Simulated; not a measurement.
## TaN (Fm-3m) under biaxial strain in the (001) plane

Aim: how do the optical modes of TaN (Fm-3m) shift and split under this strain?

Calculated with an electronic-structure code; DFT LDA, scalar-relativistic, plane waves, PAW; PAW set soft_1.

## (1) The structure

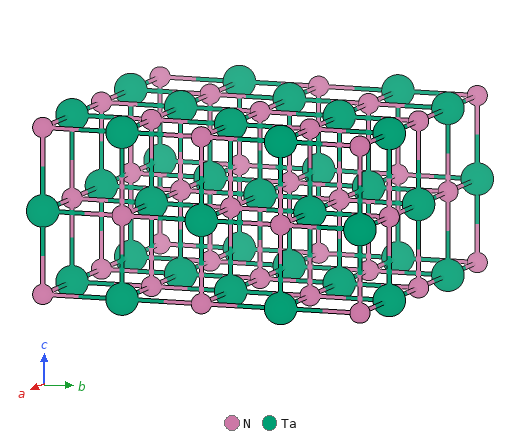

Start, viewed slightly off an axis; nitrogen pink, tantalum teal. 2×2×1 cells are drawn. This picture shows the conventional cell, with its axes. Some periodic images of atoms are drawn too.

As a file:

```cif
data_structure
_symmetry_space_group_name_H-M 'P 1'
_symmetry_Int_Tables_number 1
_cell_length_a 3.0816
_cell_length_b 3.0816
_cell_length_c 3.0816
_cell_angle_alpha 60.000
_cell_angle_beta 60.000
_cell_angle_gamma 60.000
_cell_volume 20.69
loop_
_atom_site_label
_atom_site_type_symbol
_atom_site_fract_x
_atom_site_fract_y
_atom_site_fract_z
_atom_site_occupancy
N1 N 0.00000 0.00000 0.00000 1
Ta2 Ta 0.50000 0.50000 0.50000 1
```

## (2) Relaxation

The cell and atoms are relaxed, since residual forces and stress would shift the frequencies.

The input, input.yaml:

```yaml
crystal:
  lattice:
    - [0.0, 2.179, 2.179]
    - [2.179, 0.0, 2.179]
    - [2.179, 2.179, 0.0]
  atoms:
    - { symbol: "N", position: [0.0, 0.0, 0.0] }
    - { symbol: Ta, position: [0.5, 0.5, 0.5] }
kpoints:
  mp_grid: { grid: [16, 16, 16] }
hamiltonian:
  xc: lda
  pseudopotentials: { kind: paw, paw: { folder: soft_1 }, xc_functional: pbe }
scf:
  occupations: { method: gaussian, width: 0.1 }
output:
  forces: true
  stress: true
  eigenvalues: true
  write_density: true
  write_potential: true
  elf: true
  volumetric_format: npy
relax:
  adjacent_minimum: "off"
  f_tol: 0.005
  max_steps: 80
  cell: { stress_tol: 0.05 }
```

Launch:

```sh
> dft run input.yaml --threads 4 --pin off --max-ram 10240MiB --backend cpu --events-out ev --progress --plain --runs-dir out
```

Numbers of over 12 decimals in the logs are rounded to 6 here.

The log of the run:

```text
Engine: dft, aarch64-unknown-linux-gnu
Pseudopotentials: kind: paw
Pseudopotential: N, paw, valence charge 5, recommended cutoff 420 eV (normal), soft_1/N.paw
Pseudopotential: Ta, paw, valence charge 13, recommended cutoff 420 eV (normal), soft_1/Ta.paw
Functional definition: SPW92
  exchange = slater_x
  correlation = pw_c
Crystal: 2 atoms, lattice volume = 20.692 Å³
Basis set: ecut = 420 eV, 411 PW (Γ)
Bands: 13, of which v1, the nominal top of the filled ones, is band 9 counted from 1 (8 counted from 0)
Symmetry: 48 space group operations
Space group: Fm-3m (ITA 225), of the structure as read, at distance tolerance 2.7e-5 Å
k-points: 145 of 4096
Non-local potential: N, projectors of the file, l = 0: 2, l = 1: 2, l = 2: 1
Non-local potential: Ta, projectors of the file, l = 0: 3, l = 1: 2, l = 2: 2, l = 3: 1
PAW form: soft (Blöchl's): semilocal exchange-correlation on the pseudo side does not see the compensation charge
PAW frozen core: N, regenerated for the run's functional, and the local potential with it (the file was generated under x = pbe(κ = 0.804, μ = 0.219515), c = pbe(β = 0.066725))
PAW frozen core: Ta, regenerated for the run's functional, and the local potential with it (the file was generated under x = pbe(κ = 0.804, μ = 0.219515), c = pbe(β = 0.066725))
PAW one-centre angular grid: N, 110 points (default); XC on 64 Gauss nodes
PAW one-centre angular grid: Ta, 590 points (default); XC on 64 Gauss nodes
Initial density: superposition of atomic densities (chi_scale 0.1, normalization cell, long waves kept (reshape's long-wave potential 0.00 eV rms))
Initial wavefunctions: pseudopotential atomic-orbital guess
Functional: x = slater, c = lda
SCF iter   1: F=—  HF=-10059.589000 eV  |F-HF|=—  |Δ(HF+E_count)|=         —  Δρ=5.04e-2  dr2=5.40e-1  ethr=3.10e-3  ⟨swp⟩=5.1  Hψ=19754  notcnv=0
automatic band count: the SCF goes on with 17 bands, as 13 were too few: the levels above may hold too much charge
preconditioner: auto → none  [metal: Δε(μ)=0.017 eV  Ē_g=16.107 eV  σ=0.100 eV  W_gap=0.10  n_scr=8 (ndim 8)  ℏωp=25.8 eV  f_vac=0.000  D(μ)=1.01/eV (n_scr^D=14)  sad-step TF]
SCF iter   2: F=—  HF=-10059.542095 eV  |F-HF|=—  |Δ(HF+E_count)|=   4.69e-2  Δρ=3.55e-2  dr2=3.00e-1  ethr=3.00e-3  ⟨swp⟩=1.0  Hψ=3625  notcnv=0  defer=3
SCF iter   3: F=—  HF=-10059.468941 eV  |F-HF|=—  |Δ(HF+E_count)|=   7.32e-2  Δρ=2.88e-3  dr2=4.11e-4  ethr=1.67e-3  ⟨swp⟩=2.4  Hψ=3319  notcnv=0  defer=27
SCF iter   4: F=—  HF=-10059.469091 eV  |F-HF|=—  |Δ(HF+E_count)|=   1.50e-4  Δρ=6.18e-4  dr2=9.98e-5  ethr=2.28e-6  ⟨swp⟩=2.7  Hψ=4614  notcnv=0  defer=273
SCF iter   5: F=—  HF=-10059.469066 eV  |F-HF|=—  |Δ(HF+E_count)|=   2.48e-5  Δρ=6.06e-5  dr2=6.52e-7  ethr=5.54e-7  ⟨swp⟩=2.4  Hψ=2975  notcnv=0  defer=287
SCF iter   6: F=-10059.469066 eV  HF=-10059.469066 eV  |F-HF|=3.23e-9  |Δ(HF+E_count)|=   1.26e-7  Δρ=6.29e-6  dr2=5.10e-9  ethr=5.56e-10  ⟨swp⟩=12.0  Hψ=15451  notcnv=0
SCF 1 converged in 6 iterations: F = -10059.469066 eV  dr2 = 5.10e-9
  greatest PAW one-centre occupation: 0.999 electrons in one spin orbital (limit 2), on the Ta atom at site 1 (counted from 0), in its partial waves of l = 0
relax step   1: F+E_penalty+E_count = -10059.46906566 eV  Δ(F+E_penalty+E_count) = +0.000e0 eV  max|allowed force component| = 1.926e-29 eV/Å  Δτ_max = 0.0000 Å  P = -2.641 GPa  Ω = 20.692 Å³  (6 SCF iters, dr2 threshold 1.00e-7 eV, accepted)
Crystal: 2 atoms, lattice volume = 20.489 Å³
Bands: 17, of which v1, the nominal top of the filled ones, is band 9 counted from 1 (8 counted from 0)
Initial density: handed on by an earlier stage of this run
Initial wavefunctions: those handed on with the density
iter 1 solved again at ethr=3.88e-6 eV; its pass at ethr=3.10e-3 eV (dr2=6.98e-4 eV) is discarded
SCF iter   1: F=—  HF=-10059.470751 eV  |F-HF|=—  |Δ(HF+E_count)|=         —  Δρ=1.82e-3  dr2=6.74e-4  ethr=3.88e-6  ⟨swp⟩=1.6  Hψ=12097  notcnv=0
preconditioner: auto → none  [metal: Δε(μ)=0.021 eV  Ē_g=15.966 eV  σ=0.100 eV  W_gap=0.12  n_scr=8 (ndim 8)  ℏωp=25.9 eV  f_vac=0.000  D(μ)=1.10/eV (n_scr^D=14)]
SCF iter   2: F=—  HF=-10059.470602 eV  |F-HF|=—  |Δ(HF+E_count)|=   1.50e-4  Δρ=6.90e-4  dr2=1.13e-4  ethr=3.74e-6  ⟨swp⟩=1.0  Hψ=2465  notcnv=0
SCF iter   3: F=—  HF=-10059.470572 eV  |F-HF|=—  |Δ(HF+E_count)|=   3.02e-5  Δρ=8.41e-5  dr2=1.21e-6  ethr=6.28e-7  ⟨swp⟩=1.1  Hψ=2523  notcnv=0
iter 4 did not close the SCF: its close was put off for the readings that it lacked (scf_convergence_deferred on its scf_iter line)
SCF iter   4: F=-10059.470571 eV  HF=-10059.470571 eV  |F-HF|=1.06e-8  |Δ(HF+E_count)|=   3.52e-7  Δρ=1.02e-5  dr2=1.70e-8  ethr=6.74e-9  ⟨swp⟩=1.1  Hψ=2494  notcnv=0
iter 5 did not close the SCF: its close was put off for the readings that it lacked (scf_convergence_deferred on its scf_iter line)
SCF iter   5: F=-10059.470571 eV  HF=-10059.470571 eV  |F-HF|=1.13e-10  |Δ(HF+E_count)|=   1.39e-9  Δρ=1.27e-6  dr2=2.13e-10  ethr=9.46e-11  ⟨swp⟩=2.3  Hψ=3109  notcnv=0
SCF iter   6: F=-10059.470571 eV  HF=-10059.470571 eV  |F-HF|=0.00e0  |Δ(HF+E_count)|=  1.09e-11  Δρ=1.58e-7  dr2=3.67e-12  ethr=1.19e-12  ⟨swp⟩=4.0  Hψ=9757  notcnv=0
SCF 2 converged in 6 iterations: F = -10059.470571 eV  dr2 = 3.67e-12
relax step   2: F+E_penalty+E_count = -10059.47057124 eV  Δ(F+E_penalty+E_count) = -1.506e-3 eV  max|allowed force component| = 9.581e-30 eV/Å  Δτ_max = 0.0000 Å  P = +1.075 GPa  Ω = 20.489 Å³  energy of the carried Pulay correction = +4.916e-4 eV  (6 SCF iters, dr2 threshold 2.00e-7 eV, accepted)
Crystal: 2 atoms, lattice volume = 20.547 Å³
iter 1 solved again at ethr=3.33e-7 eV; its pass at ethr=3.10e-3 eV (dr2=5.99e-5 eV) is discarded
SCF iter   1: F=—  HF=-10059.470638 eV  |F-HF|=—  |Δ(HF+E_count)|=         —  Δρ=5.31e-4  dr2=5.76e-5  ethr=3.33e-7  ⟨swp⟩=1.0  Hψ=11387  notcnv=0
preconditioner: auto → none  [metal: Δε(μ)=0.020 eV  Ē_g=15.919 eV  σ=0.100 eV  W_gap=0.11  n_scr=8 (ndim 8)  ℏωp=25.9 eV  f_vac=0.000  D(μ)=1.10/eV (n_scr^D=14)]
SCF iter   2: F=—  HF=-10059.470625 eV  |F-HF|=—  |Δ(HF+E_count)|=   1.29e-5  Δρ=2.02e-4  dr2=9.70e-6  ethr=3.20e-7  ⟨swp⟩=1.0  Hψ=2465  notcnv=0
iter 3 did not close the SCF: its close was put off for the readings that it lacked (scf_convergence_deferred on its scf_iter line)
SCF iter   3: F=-10059.470623 eV  HF=-10059.470623 eV  |F-HF|=6.97e-8  |Δ(HF+E_count)|=   2.53e-6  Δρ=2.45e-5  dr2=1.04e-7  ethr=5.39e-8  ⟨swp⟩=1.1  Hψ=2523  notcnv=0
iter 4 did not close the SCF: its close was put off for the readings that it lacked (scf_convergence_deferred on its scf_iter line)
SCF iter   4: F=-10059.470623 eV  HF=-10059.470623 eV  |F-HF|=9.08e-10  |Δ(HF+E_count)|=   3.01e-8  Δρ=2.98e-6  dr2=1.45e-9  ethr=5.77e-10  ⟨swp⟩=1.1  Hψ=2495  notcnv=0
iter 5 did not close the SCF: its close was put off for the readings that it lacked (scf_convergence_deferred on its scf_iter line)
SCF iter   5: F=-10059.470623 eV  HF=-10059.470623 eV  |F-HF|=9.09e-12  |Δ(HF+E_count)|=  5.82e-11  Δρ=3.65e-7  dr2=1.74e-11  ethr=8.08e-12  ⟨swp⟩=2.3  Hψ=3080  notcnv=0
SCF iter   6: F=-10059.470623 eV  HF=-10059.470623 eV  |F-HF|=1.82e-12  |Δ(HF+E_count)|=    0.00e0  Δρ=4.58e-8  dr2=3.10e-13  ethr=1.00e-12  ⟨swp⟩=4.0  Hψ=8731  notcnv=0
SCF 3 converged in 6 iterations: F = -10059.470623 eV  dr2 = 3.10e-13
relax step   3: F+E_penalty+E_count = -10059.47062265 eV  Δ(F+E_penalty+E_count) = -5.141e-5 eV  max|allowed force component| = 1.147e-29 eV/Å  Δτ_max = 0.0000 Å  P = -0.013 GPa  Ω = 20.547 Å³  energy of the carried Pulay correction = +3.498e-4 eV  (6 SCF iters, dr2 threshold 2.00e-7 eV, accepted)
Initial wavefunctions: pseudopotential atomic-orbital guess (no wavefunctions were taken with the density)
iter 1 solved again at ethr=1.59e-8 eV; its pass at ethr=3.10e-3 eV (dr2=2.87e-6 eV) is discarded
SCF iter   1: F=—  HF=-10059.470284 eV  |F-HF|=—  |Δ(HF+E_count)|=         —  Δρ=3.76e-5  dr2=4.44e-8  ethr=1.59e-8  ⟨swp⟩=3.0  Hψ=17457  notcnv=0
preconditioner: auto → none  [metal: Δε(μ)=0.021 eV  Ē_g=15.921 eV  σ=0.100 eV  W_gap=0.11  n_scr=8 (ndim 8)  ℏωp=25.9 eV  f_vac=0.000  D(μ)=1.10/eV (n_scr^D=14)]
SCF iter   2: F=—  HF=-10059.470284 eV  |F-HF|=—  |Δ(HF+E_count)|=   1.46e-7  Δρ=1.77e-5  dr2=7.56e-9  ethr=2.47e-10  ⟨swp⟩=2.1  Hψ=3228  notcnv=0
SCF iter   3: F=—  HF=-10059.470284 eV  |F-HF|=—  |Δ(HF+E_count)|=   3.40e-9  Δρ=1.72e-6  dr2=1.02e-10  ethr=4.20e-11  ⟨swp⟩=2.5  Hψ=3111  notcnv=0
iter 4 did not close the SCF: its close was put off for the readings that it lacked (scf_convergence_deferred on its scf_iter line)
SCF iter   4: F=-10059.470284 eV  HF=-10059.470284 eV  |F-HF|=5.46e-12  |Δ(HF+E_count)|=  5.46e-11  Δρ=8.62e-8  dr2=6.99e-13  ethr=1.00e-12  ⟨swp⟩=1.1  Hψ=2563  notcnv=0
iter 5 did not close the SCF: its close was put off for the readings that it lacked (scf_convergence_deferred on its scf_iter line)
SCF iter   5: F=-10059.470284 eV  HF=-10059.470284 eV  |F-HF|=1.82e-12  |Δ(HF+E_count)|=  1.82e-12  Δρ=1.68e-8  dr2=1.28e-14  ethr=1.00e-12  ⟨swp⟩=1.0  Hψ=2465  notcnv=0
iter 6 did not close the SCF: its close was put off for the readings that it lacked (scf_convergence_deferred on its scf_iter line)
SCF iter   6: F=-10059.470284 eV  HF=-10059.470284 eV  |F-HF|=1.82e-12  |Δ(HF+E_count)|=  1.82e-12  Δρ=1.97e-9  dr2=7.06e-16  ethr=1.00e-12  ⟨swp⟩=1.0  Hψ=2465  notcnv=0
iter 7 did not close the SCF: its close was put off for the readings that it lacked (scf_convergence_deferred on its scf_iter line)
SCF iter   7: F=-10059.470284 eV  HF=-10059.470284 eV  |F-HF|=3.64e-12  |Δ(HF+E_count)|=  1.82e-12  Δρ=2.32e-10  dr2=6.44e-18  ethr=1.00e-12  ⟨swp⟩=1.0  Hψ=2465  notcnv=0
SCF iter   8: F=-10059.470284 eV  HF=-10059.470284 eV  |F-HF|=1.82e-12  |Δ(HF+E_count)|=    0.00e0  Δρ=4.77e-11  dr2=3.81e-19  ethr=1.00e-12  ⟨swp⟩=1.2  Hψ=5599  notcnv=0
SCF 4 converged in 8 iterations: F = -10059.470284 eV  dr2 = 3.81e-19
relax step   4: F+E_penalty+E_count = -10059.47028415 eV  Δ(F+E_penalty+E_count) = +3.385e-4 eV  max|allowed force component| = 9.138e-30 eV/Å  Δτ_max = 0.0000 Å  P = -0.039 GPa  Ω = 20.547 Å³  stress off target by 3.86e-2 GPa  SCF on the basis re-selected at this cell (its energy is not comparable with the rows above)  (8 SCF iters)
basis re-selected at this cell: Δ(F+E_penalty+E_count) = +3.385e-4 eV, ΔP = -0.026 GPa vs the last step (what re-selecting the basis moved, of the pressure what is left beyond the Pulay correction that the steps carried, after the strain that the cell walked since its last selection, with what the two solves' SCF thresholds leave and, on support functions, any second-order correction that the steps lacked; it is no m [...]
SCF converged after 8 iterations
Free energy (F): -10059.470284 eV
Harris-Foulkes:  -10059.470284 eV  (|F-HF|=1.82e-12)
Internal energy: -10059.464776 eV  (E = F + TS)
E sigma→0 (E₀):  -10059.467530 eV
Entropy (-TS):   -0.005508 eV (-2.754 meV/atom)
Fermi energy:    21.998710 eV
--- Per-component energies (eV) ---
  E_band       = -38.710180
  E_kinetic    = 527.547031
  E_local      = -551.894184  (includes V_loc(G=0)·N_el)
  E_nonlocal   = 30.479611
  E_hartree    = 197.967071
  E_xc         = -379.506949
  E_vxc        = -311.814510  (∫ρ·V_xc dr)
  E_paw        = -8176.883104  (= ΣΔE_a)
  E_vpaw       = -128.963125  (= ΣTr[D̂ρ^β])
  E_aug_tail   = 0.000854  (compensation charges beyond the density's cutoff)
  E_ewald      = -1707.514147
  E_core_change = 0.339041  (= ΣΔE_core)
  E_smearing   = -0.005508  (= −TS)
  E_closure    = 0.000000  (closes the sum)
  Σ components = -10059.470284   (vs F -10059.470284, Δ=0.00e0)
--- Forces (eV/Å), atoms counted from 1 ---
  atom   1  N     -0.00000000     0.00000000     0.00000000
  atom   2  Ta     0.00000000    -0.00000000     0.00000000
  max |Σ_I F_I| component: 1.85e-29 eV/Å
--- Stress (GPa, compression-positive) ---
       -0.038565      -0.000000      -0.000000
       -0.000000      -0.038565      -0.000000
       -0.000000      -0.000000      -0.038565
  P = ⅓ Tr σ = -0.0386 GPa (-0.386 kbar)
--- Band table (eV; the first three rows and the last of 145) ---
  k-point 0: bands = [... 5 lower, 18.1196, 18.1196, 18.1196, 19.7958, 19.7958, 19.7958, 22.0374, 22.0374, ... 4 higher]
  k-point 1: bands = [... 5 lower, 17.6002, 17.7577, 17.7577, 19.9613, 19.9613, 20.0411, 22.4522, 22.4522, ... 4 higher]
  k-point 2: bands = [... 5 lower, 16.5514, 17.0166, 17.0166, 20.3438, 20.3438, 20.4068, 23.4542, 23.4542, ... 4 higher]
  k-point 144: bands = [... 5 lower, 14.3553, 15.1562, 15.1562, 21.8119, 21.8119, 25.7725, 26.4135, 26.7438, ... 4 higher]
--- Relaxed structure (3 steps of the walk, 3 accepted, 1 SCFs on fresh bases) ---
  F+E_penalty+E_count = -10059.47028415 eV   max|allowed force component| = 9.138e-30 eV/Å   (the final SCF, on the basis selected at the relaxed cell)
  cell:  # Å, volume = 20.5471 Å³
    - [0, 2.173904, 2.173904]
    - [2.173904, 0, 2.173904]
    - [2.173904, 2.173904, 0]
  atoms:
    - { symbol: N, position: [0, 0, 0] }
    - { symbol: Ta, position: [0.5, 0.5, 0.5] }
```

Wall time 3.9 s (4 threads of Arm Neoverse V1, shared host); peak memory 0.35 GiB; 14 s of CPU time.

Relaxation path:

```tsv
step	energy less that of the first step (eV)	largest force component (eV/Å)	pressure (GPa)	volume (Å³)
1	0.0000	0.0000	-2.64	20.69
2	-0.0015	0.0000	1.08	20.49
3	-0.0016	0.0000	-0.01	20.55
4*	-0.0012	0.0000	-0.04	20.55
```

Relaxation steps marked * repeat the geometry before them on a plane-wave basis chosen anew for their cell, so energy and pressure can jump there.

Forces are held to the 48 operations that the run works with; a distortion that breaks them can't arise in this run.

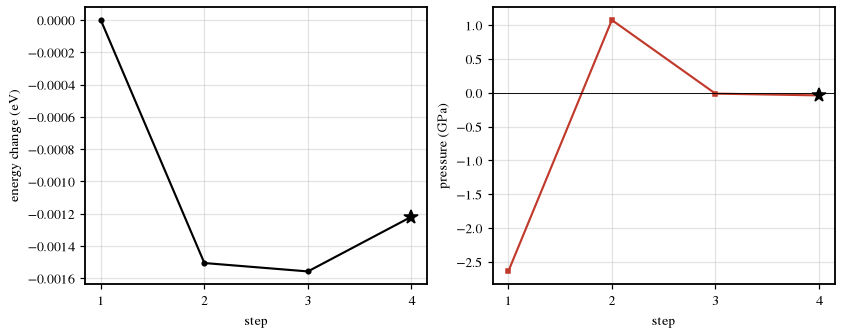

Energy and pressure along the relaxation. Stars mark steps on a basis chosen anew.

```tsv
conventional cell, symmetrised	before	after	change
a (Å)	4.358	4.348	-0.2 %
b (Å)	4.358	4.348	-0.2 %
c (Å)	4.358	4.348	-0.2 %
volume (Å³/atom)	10.35	10.27	-0.7 %
```

Final coordinates:

```xyz
2
Lattice="0.0000 2.1739 2.1739 2.1739 0.0000 2.1739 2.1739 2.1739 0.0000" Properties=species:S:1:pos:R:3 pbc="T T T"
N     0.0000    0.0000    0.0000
Ta    2.1739    2.1739    2.1739
```

Numbers from this step:

* pressure: -0.03856 GPa
* volume per atom: 10.27 Å³
* gap on the k-mesh: 0 eV

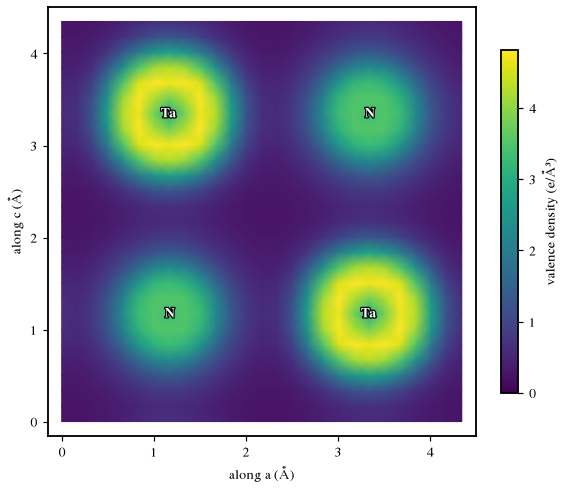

Valence density in the ac plane of the conventional cell at fractional y = 0.000, with atoms of N and Ta within 0.2 Å of it. It is the smooth field of the valence electrons, not physical close to the nuclei. The map starts off the cell's origin, so that atoms lie inside it.

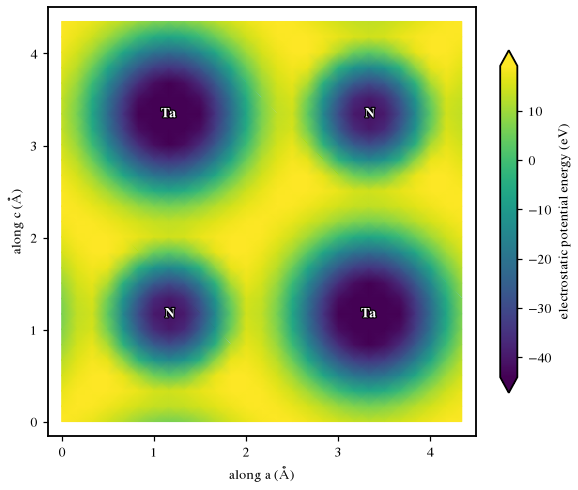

Electrostatic potential energy in the ac plane of the conventional cell at fractional y = 0.000, with atoms of N and Ta within 0.2 Å of it. With pseudopotentials it is smooth inside the atoms' cores, unlike the true potential. The map starts off the cell's origin, so that atoms lie inside it.

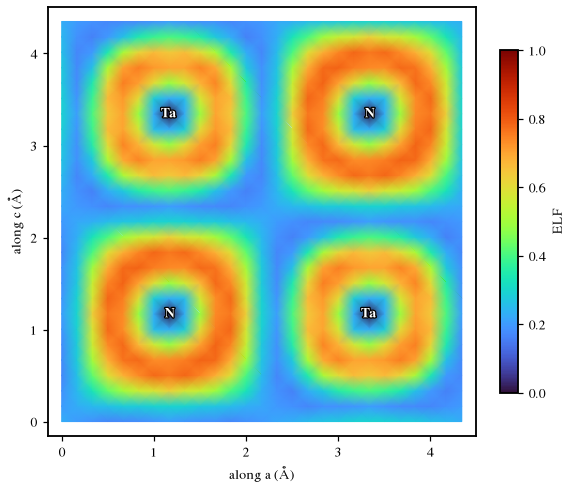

ELF in the ac plane of the conventional cell at fractional y = 0.000, with atoms of N and Ta within 0.2 Å of it. It is the smooth field of the valence electrons, not physical close to the nuclei. The map starts off the cell's origin, so that atoms lie inside it.

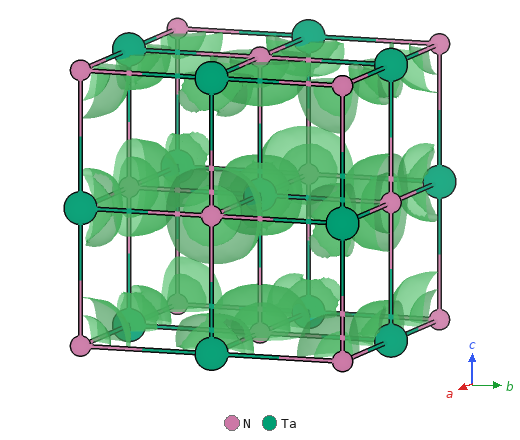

Surface of ELF = 0.71.

In this step the volume went from 10.35 to 10.27 Å³/atom.

## (3) Tight relaxation

Phonons need small forces and stress, so the relaxation is finished with tight tolerances on 16×16×16 k points.

input.yaml, the sections that differ from step 2:

```yaml
crystal:
  lattice:
    - [0.0, 2.1739036719, 2.1739036719]
    - [2.1739036719, 0.0, 2.1739036719]
    - [2.1739036719, 2.1739036719, 0.0]
  atoms:
    - { symbol: "N", position: [0.0, 0.0, 0.0] }
    - { symbol: Ta, position: [0.5, 0.5, 0.5] }
scf:
  occupations: { method: methfessel_paxton, width: 0.2 }
output:
  forces: true
  stress: true
  eigenvalues: true
relax:
  adjacent_minimum: "off"
  f_tol: 0.001
  max_steps: 60
  cell: { stress_tol: 0.01 }
# kpoints, hamiltonian: as in step 2
```

The log of the run:

```text
[...]
Crystal: 2 atoms, lattice volume = 20.547 Å³
Basis set: ecut = 420 eV, 411 PW (Γ)
Bands: 13, of which v1, the nominal top of the filled ones, is band 9 counted from 1 (8 counted from 0)
Symmetry: 48 space group operations
[...]
k-points: 145 of 4096
[...]
k-point 144: bands = [... 5 lower, 14.3578, 15.1589, 15.1589, 21.8150, 21.8150, 25.7762, 26.4177, 26.7478, ... 4 higher]
--- Relaxed structure (3 steps of the walk, 3 accepted, 1 SCFs on fresh bases) ---
[...]
cell:  # Å, volume = 20.5444 Å³
    - [0, 2.173808, 2.173808]
    - [2.173808, 0, 2.173808]
    - [2.173808, 2.173808, 0]
  atoms:
    - { symbol: N, position: [0, 0, 0] }
    - { symbol: Ta, position: [0.500000, 0.500000, 0.500000] }
[key lines of the parts left out:]
SCF converged after 3 iterations
Free energy (F): -10059.468552 eV
Fermi energy:    22.001754 eV
P = ⅓ Tr σ = -0.0005 GPa (-0.005 kbar)
```

Wall time 3.4 s (4 threads); peak memory 0.34 GiB; 12 s of CPU time.

Little changed from the start: no atom moved by 0.005 Å and no cell edge by 0.1 %.

Numbers from this step:

```yaml
pressure: -4.76e-4 GPa
```

The forces vanish by symmetry and the pressure is 0.000 GPa, within the tolerances set. The cell now holds 10.27 Å³/atom.

(Part 1 of 2 ends here.)

[Logs are printed without paths, hosts, clocks, repeated set-up lines and the standing remarks that a program may print on its own settings, such as how far it seeks lower states.]

[Hosts, paths, dates, database ids (printed as entryN), source tags and the programs' standing remarks are cut or masked in the printed files.]
